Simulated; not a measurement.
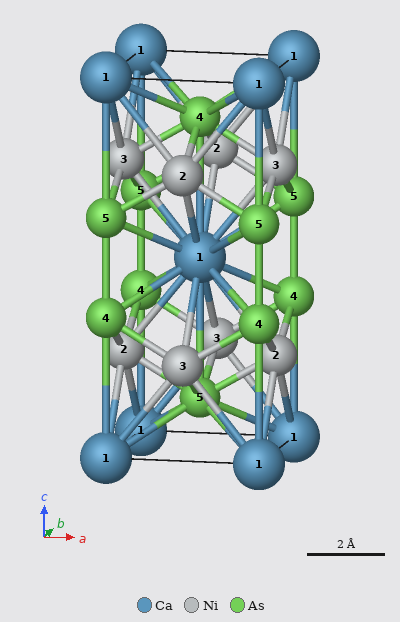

Figure 1. The structure as given in the input (ball-and-stick view of the cell 2 times as large as that of the calculation, set on its symmetry axes, seen slightly off an axis; atoms are numbered from 1 in the order of the input).

# Single-point calculation of CaNi₂As₂

- system: CaNi₂As₂ (5 atoms in the cell)
- method: DFT, PBE, plane waves, PAW, no spin polarisation

The structure derives from a Materials Project entry. Figures and captions count atoms from 1; the log counts them from 0 in places.

**What the program printed**
```
scf.n_extra_bands = 12 over 38 filled bands (N_el = 76.0): the run solves 50 bands
Engine: dft, x86_64-unknown-linux-gnu
Pseudopotentials: kind: paw
Pseudopotential: Ca, paw, valence charge 10, recommended cutoff 420 eV (normal), Ca.paw
Pseudopotential: Ni, paw, valence charge 18, recommended cutoff 420 eV (normal), Ni.paw
Pseudopotential: As, paw, valence charge 15, recommended cutoff 420 eV (normal), As.paw
Functional definition: PBE
  parameter kappa = 0.804
  parameter beta = 0.06672455060314922
  exchange = pbe_x(kappa = kappa, mu = beta*pi^2/3)
  correlation = pbe_c(beta = beta)
Crystal: 5 atoms, lattice volume = 84.155 Å³
Basis set: ecut = 420 eV, 1677 PW (Γ), exchange–correlation on 80×80×80 points (8 copies of the dense FFT grid, shifted against one another)
Bands: 50, of which v1, the nominal top of the filled ones, is band 38 counted from 1 (37 counted from 0)
Symmetry: 16 space group operations
Space group: I4/mmm (ITA 139), of the structure as read, at distance tolerance 4.4e-5 Å
k-points: 30 of 216
Non-local potential: Ca, projectors of the file, l = 0: 3, l = 1: 2, l = 2: 2
Non-local potential: Ni, projectors of the file, l = 0: 3, l = 1: 2, l = 2: 3, l = 3: 1
Non-local potential: As, projectors of the file, l = 0: 2, l = 1: 2, l = 2: 3, l = 3: 1
PAW form: soft (Blöchl's): semilocal exchange-correlation on the pseudo side does not see the compensation charge
PAW one-centre angular grid: Ca, 110 points (default); XC on 64 Gauss nodes
PAW one-centre angular grid: Ni, 590 points (default); XC on 64 Gauss nodes
PAW one-centre angular grid: As, 590 points (default); XC on 64 Gauss nodes
Initial density: superposition of atomic densities (neutral atoms: chi_scale 0, normalization atom), corrected by the library's trained network
Initial wavefunctions: pseudopotential atomic-orbital guess
Functional: x = pbe(κ = 0.804, μ = 0.2195149727645171), c = pbe(β = 0.06672455060314922)
SCF iter   1: F=—  HF=-23212.004948 eV  |F-HF|=—  |Δ(HF+E_count)|=         —  Δρ=2.49e-3  dr2=6.53e-3  ethr=1.77e-3  ⟨swp⟩=8.2  Hψ=6507  notcnv=0  defer=9
preconditioner: auto → Kerker (q_TF=auto, 2.682 Å⁻¹)  [metal: Δε(μ)=0.072 eV  Ē_g=11.053 eV  σ=0.150 eV  W_gap=0.12  n_scr=32 (ndim 8)  ℏωp=25.0 eV  f_vac=0.000  D(μ)=2.86/eV (n_scr^D=22)]
SCF iter   2: F=—  HF=-23212.006172 eV  |F-HF|=—  |Δ(HF+E_count)|=   1.22e-3  Δρ=1.62e-3  dr2=1.31e-3  ethr=8.59e-6  ⟨swp⟩=2.0  Hψ=2743  notcnv=0  defer=9
SCF iter   3: F=—  HF=-23212.006095 eV  |F-HF|=—  |Δ(HF+E_count)|=   7.66e-5  Δρ=7.17e-4  dr2=3.22e-4  ethr=1.73e-6  ⟨swp⟩=1.3  Hψ=1474  notcnv=0  defer=9
SCF iter   4: F=—  HF=-23212.006123 eV  |F-HF|=—  |Δ(HF+E_count)|=   2.74e-5  Δρ=1.85e-4  dr2=3.13e-5  ethr=4.23e-7  ⟨swp⟩=2.0  Hψ=1903  notcnv=0  defer=9
SCF iter   5: F=—  HF=-23212.006125 eV  |F-HF|=—  |Δ(HF+E_count)|=   2.26e-6  Δρ=1.13e-4  dr2=9.26e-6  ethr=4.12e-8  ⟨swp⟩=2.3  Hψ=2089  notcnv=0  defer=9
SCF iter   6: F=—  HF=-23212.006125 eV  |F-HF|=—  |Δ(HF+E_count)|=   3.94e-8  Δρ=5.60e-5  dr2=2.29e-6  ethr=1.22e-8  ⟨swp⟩=2.0  Hψ=1798  notcnv=0  defer=9
SCF iter   7: F=—  HF=-23212.006125 eV  |F-HF|=—  |Δ(HF+E_count)|=   3.30e-7  Δρ=1.43e-5  dr2=1.65e-7  ethr=3.01e-9  ⟨swp⟩=2.0  Hψ=1861  notcnv=0  defer=9
SCF iter   8: F=-23212.006125 eV  HF=-23212.006125 eV  |F-HF|=8.66e-10  |Δ(HF+E_count)|=   1.32e-8  Δρ=3.25e-6  dr2=9.08e-9  ethr=1.32e-10  ⟨swp⟩=11.0  Hψ=9702  notcnv=0
SCF 1 converged in 8 iterations: F = -23212.006125 eV  dr2 = 9.08e-9
  greatest PAW one-centre occupation: 1.001 electrons in one spin orbital (limit 2), on the Ni atom at site 2 (counted from 0), in its partial waves of l = 1
```

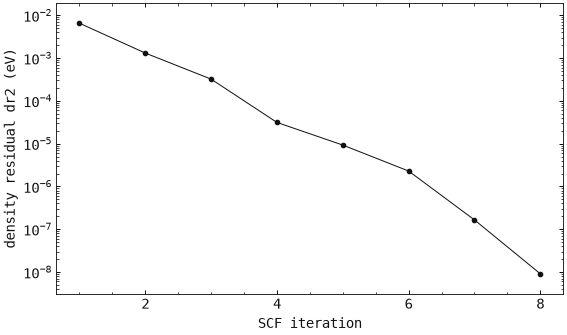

Figure 2. Convergence of the self-consistent field: density residual dr2 against the SCF iteration. The residual falls at every step.

```
NSCF: frozen V_eff on 130 k-points
NSCF: frozen V_eff on 75 k-points
SCF converged after 8 iterations
Free energy (F): -23212.006125 eV
Harris-Foulkes:  -23212.006125 eV  (|F-HF|=8.66e-10)
Internal energy: -23211.790554 eV  (E = F + TS)
E sigma→0 (E₀):  -23211.898339 eV
Entropy (-TS):   -0.215571 eV (-43.114 meV/atom)
Fermi energy:    13.178474 eV
--- Per-component energies (eV) ---
  E_band       = -1227.167276
  E_kinetic    = 1056.423586
  E_local      = -13228.632584  (includes V_loc(G=0)·N_el)
  E_nonlocal   = 6.144244
  E_hartree    = 6081.453334
  E_xc         = -466.684838
  E_vxc        = -550.556832  (∫ρ·V_xc dr)
  E_paw        = -7800.607273  (= ΣΔE_a)
  E_vpaw       = -673.452489  (= ΣTr[D̂ρ^β])
  E_aug_tail   = 0.000922  (compensation charges beyond the density's cutoff)
  E_ewald      = -8859.887945
  E_smearing   = -0.215571  (= −TS)
  E_closure    = 0.000000  (closes the sum)
  Σ components = -23212.006125   (vs F -23212.006125, Δ=0.00e0)
--- Forces (eV/Å), atoms counted from 1 ---
  atom   1  Ca     0.00000000     0.00000000     0.00000000
  atom   2  Ni    -0.00000000     0.00000000     0.00000000
  atom   3  Ni     0.00000000     0.00000000     0.00000000
  atom   4  As    -0.00000000     0.00000000     0.00008856
  atom   5  As     0.00000000    -0.00000000    -0.00008856
  max |Σ_I F_I| component: 6.51e-18 eV/Å
--- Stress (GPa, compression-positive) ---
        0.000998      -0.000000       0.000000
       -0.000000       0.000998       0.000000
        0.000000       0.000000      -0.000669
  P = ⅓ Tr σ = 0.0004 GPa (0.004 kbar)
--- Band table (eV; the first three rows and the last of 30) ---
  k-point 0: bands = ["-89.9751", "-89.9724", "-50.4075", "-50.4036", "-50.4012", "-50.4012", "-50.3811", "-50.3811", "-27.8010", "-22.8206", "-22.7852", "-22.7852", "-22.7677", "-22.7677", "-22.7621", "-22.7133", "-22.7125", "-22.7048", "-22.7011", "-8.8380", "-8.8380", "-8.8244", "-0.1702", "2.7988", "6.8781", "9.3048", "9.3048", "9.9516", "10.0439", "10.0439", "10.3822", "11.4909", "11.5269", "11.7860", "11.9294", "11.9294", "12.3273", "13.8336", "13.9588", "13.9588", "15.5429", "16.2312", "16.4294", "16.8150", "17.5321", "18.1626", "18.1626", "19.1301", "21.4194", "21.5314"]
  k-point 1: bands = ["-89.9748", "-89.9727", "-50.4070", "-50.4041", "-50.4018", "-50.3957", "-50.3867", "-50.3806", "-27.7994", "-22.8206", "-22.7859", "-22.7853", "-22.7681", "-22.7674", "-22.7618", "-22.7130", "-22.7120", "-22.7047", "-22.7014", "-8.8566", "-8.8511", "-8.8203", "0.1405", "2.7484", "7.0997", "8.7282", "9.1826", "9.2762", "10.1164", "10.1529", "10.5256", "11.4262", "11.4697", "11.6008", "11.6128", "11.7289", "12.5427", "12.6945", "13.1683", "15.8124", "16.2346", "16.3296", "17.4348", "17.4356", "17.9665", "18.1819", "18.3600", "18.8826", "19.6149", "20.6104"]
  k-point 2: bands = ["-89.9741", "-89.9734", "-50.4060", "-50.4050", "-50.4029", "-50.3979", "-50.3848", "-50.3798", "-27.7964", "-22.8206", "-22.7874", "-22.7856", "-22.7687", "-22.7668", "-22.7614", "-22.7125", "-22.7109", "-22.7043", "-22.7020", "-8.8840", "-8.8776", "-8.8129", "0.7702", "2.6806", "7.0751", "7.9600", "8.6524", "9.2071", "10.1263", "10.5773", "10.6286", "11.1308", "11.1794", "11.4173", "11.5481", "11.5813", "12.0298", "12.5646", "12.6867", "14.9875", "16.3177", "16.5739", "17.2063", "17.5179", "17.6478", "18.1256", "20.3520", "20.9748", "21.2594", "21.4808"]
  k-point 29: bands = ["-89.9751", "-89.9724", "-50.4075", "-50.4036", "-50.4012", "-50.4012", "-50.3811", "-50.3811", "-27.8008", "-22.8213", "-22.7868", "-22.7868", "-22.7661", "-22.7661", "-22.7613", "-22.7145", "-22.7113", "-22.7031", "-22.7028", "-8.8382", "-8.8382", "-8.8342", "0.8755", "1.0525", "8.0169", "9.5591", "9.5591", "9.5803", "9.5803", "10.1516", "10.3993", "11.1012", "11.7889", "11.9659", "11.9659", "12.3273", "13.1333", "13.6910", "14.1355", "15.0387", "15.2311", "15.2311", "16.7450", "17.0557", "17.4968", "17.4968", "18.7194", "18.7194", "18.7910", "18.8500"]
--- Löwdin populations: 5 sites ---
  site symbol       q [e]
     0     Ca      8.4387
     1     Ni     17.5908
     2     Ni     17.5908
     3     As     15.7163
     4     As     15.7163
  spilling = 0.012460 (of n_electrons = 76.000000)
--- Bader charges: 5 sites ---
  site symbol  charge [e]  shift [e]
     0     Ca      1.3642     0.0000
     1     Ni     -0.0763     0.0028
     2     Ni     -0.0762     0.0028
     3     As     -0.6058     0.0028
     4     As     -0.6059     0.0028
  estimated error of the sums over rays = 6.5e-4 e
```

The run was set up as follows.

**The input**
```yaml
crystal:
  lattice:
    - [-2.0431135741, 2.0431135741, 5.0400324741]
    - [2.0431135741, -2.0431135741, 5.0400324741]
    - [2.0431135741, 2.0431135741, -5.0400324741]
  atoms:
    - { symbol: Ca, position: [0.0, 0.0, 0.0] }
    - { symbol: Ni, position: [0.75, 0.25, 0.5] }
    - { symbol: Ni, position: [0.25, 0.75, 0.5] }
    - { symbol: As, position: [0.3687982084, 0.3687982084, 0.0] }
    - { symbol: As, position: [0.6312017916, 0.6312017916, 0.0] }
basis:
  ecutwfc: 420
kpoints:
  mp_grid: { grid: [6, 6, 6] }
  band_path:
    path:
      - [[0.0, 0.0, 0.0], [0.0, 0.0, 0.5], [0.25, 0.25, 0.25], [0.0, 0.5, 0.0], [0.0, 0.0, 0.0], [0.5, 0.5, -0.5], [0.29108264, 0.70891736, -0.29108264]]
      - [[-0.29108264, 0.29108264, 0.29108264], [0.0, 0.0, 0.0]]
      - [[0.0, 0.0, 0.5], [-0.08216528, 0.08216528, 0.5]]
      - [[0.5, 0.5, -0.08216528], [0.5, 0.5, -0.5]]
    npoints: 14
hamiltonian:
  xc: pbe
scf:
  occupations: { method: fermi_dirac, width: 0.15 }
  n_extra_bands: 12
output:
  forces: true
  stress: true
  eigenvalues: true
  populations: true
  dos: { projected: true, de: 0.02, nscf_kmesh: { grid: [9, 9, 9] } }
  bader: true
  write_density: true
  write_potential: true
  elf: true
  volumetric_format: npy
```

Run as:
```bash
dft run input.yaml --threads 1 --pin off --max-ram 2560MiB --backend cpu --events-out ev --progress --plain --runs-dir out
```

**Key numbers**

| quantity | value |
| --- | --- |
| outcome | converged |
| space group (tolerance 0.01 Å) | I4/mmm (139) |
| electrons treated | 76 |
| free energy | −23212.0061 eV |
| Fermi energy | 13.178 eV |
| gap on the k-point mesh | none (metallic) |
| pressure | 0.00 GPa |
| largest force (length of the vector) | under 0.001 eV/Å |
| hardware | 1 thread of Intel Xeon (Granite Rapids), 64 GiB of memory available, shared host |
| wall time | 49 s |
| peak memory | 0.63 GiB |

These settings are looser than, or depart from, a standard set-up, so the numbers are not reference values for this system. Results for this metal are sensitive to the k-point mesh. The run has no spin polarisation, so a magnetic state may lie lower.
